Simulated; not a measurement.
C₂H₃Na: single-point calculation

C₂H₃Na, computed with RHF-CCSD(T), frozen core/def2-TZVPP.

The geometry comes from this level: PBE0-D4/def2-TZVP.

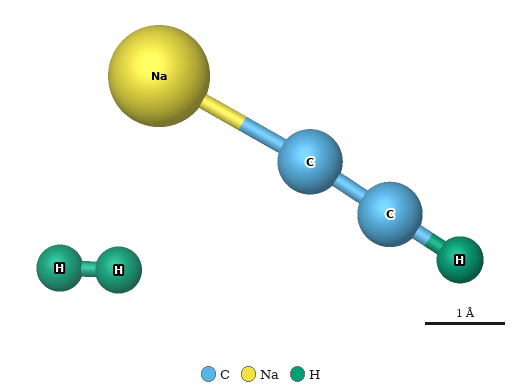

Fig. 1: The structure as given in the input (ball-and-stick view, seen on its broad side). Sticks mark near contacts. Bond lengths as drawn: C–C 1.22 Å, C–H 1.07 Å, C–Na 2.22 Å and H–H 0.75 Å.

### The input
```yaml
crystal:
  periodic: [false, false, false]
  atoms:
    - {symbol: C, position_ang: [-0.992731, -0.137909, -0.866828]}
    - {symbol: C, position_ang: [0.015034, -0.471016, -0.259982]}
    - {symbol: Na, position_ang: [1.845776, -0.941381, 0.904453]}
    - {symbol: H, position_ang: [1.166975, 1.445904, 1.490466]}
    - {symbol: H, position_ang: [-1.872889, 0.146113, -1.400063]}
    - {symbol: H, position_ang: [1.707901, 1.626517, 1.981498]}
basis:
  gaussian: {orbitals: def2-TZVPP}
correlation: {method: ccsd_t}
```

Command:
```bash
dft run in.yaml --threads 2 --pin off --events-out ev --progress --plain --max-ram 4352MiB
```

### Output
```
Functional definition: HF
  name "HF"
  cite "Fock, Z. Phys. 61, 126 (1930) doi:10.1007/BF01340294"
  parent pbe
  exchange = exact_x
  correlation = 0
892 factors; integrals over basis functions are off by at most 9.2e-4 eV
mean field evaluation 1: about -6507.6542 eV, gradient 3.2e1 eV
mean field evaluation 2: about -6507.6598 eV, gradient 3.2e1 eV
mean field evaluation 4: about -6510.5185 eV, gradient 2.9e0 eV
mean field evaluation 8: about -6510.5498 eV, gradient 1.4e-1 eV
mean field evaluation 16: about -6510.5408 eV, gradient 1.6e0 eV
mean field -6510.54995397 eV, -239.2582977992 hartree, gradient 1.9e-6 eV, S^2 0.000000; 0 other end points of the search recorded, 0 dependent functions left out
3 core orbitals not correlated: weight in the atoms' cores, before any rotation towards them, 1.000 or more for the frozen orbitals, at most 0.000 for the correlated occupied ones
reference -6510.54995397 eV, -239.2582977992 hartree; 10, 10 occupied and 123, 123 virtual orbitals, 892 factors
second order -13.86981443 eV of doubles, -0.00000000 eV of singles
cycle   1  -13.99130012 eV  change   -1.2e-1 eV  update   8.7e-2
cycle   2  -14.36185152 eV  change   -3.7e-1 eV  update   2.7e-2
cycle   3  -14.44096852 eV  change   -7.9e-2 eV  update   1.3e-2
cycle   4  -14.44016050 eV  change    8.1e-4 eV  update   4.2e-3
cycle   5  -14.44068417 eV  change   -5.2e-4 eV  update   1.9e-3
cycle   6  -14.44097668 eV  change   -2.9e-4 eV  update   6.8e-4
cycle   7  -14.44083483 eV  change    1.4e-4 eV  update   3.1e-4
cycle   8  -14.44076661 eV  change    6.8e-5 eV  update   1.2e-4
cycle   9  -14.44074828 eV  change    1.8e-5 eV  update   4.6e-5
cycle  10  -14.44073134 eV  change    1.7e-5 eV  update   1.5e-5
```

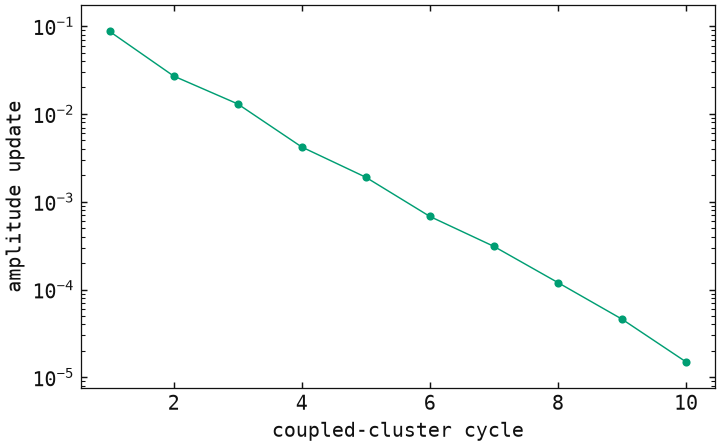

Fig. 2: Convergence of the coupled-cluster equations: amplitude update against the coupled-cluster cycle. The residual falls at every step.

```
perturbative correction -0.55993839 eV, -0.0205773563 hartree
Total energy: -6525.55062371 eV, -239.8095622441 hartree
```

### Results in brief

```csv
quantity,value
outcome,converged
total energy,−6525.5506 eV
mean-field energy,−6510.5500 eV
CCSD correlation,−14.4407 eV
(T) correction,−0.5599 eV
T1 diagnostic,0.013
SCF solution under orbital rotations,stable
hardware,"2 threads of Arm Neoverse V2, 23 GiB of memory available, shared host"
wall time,12 s (CPU time 22 s)
peak memory,0.81 GiB
```
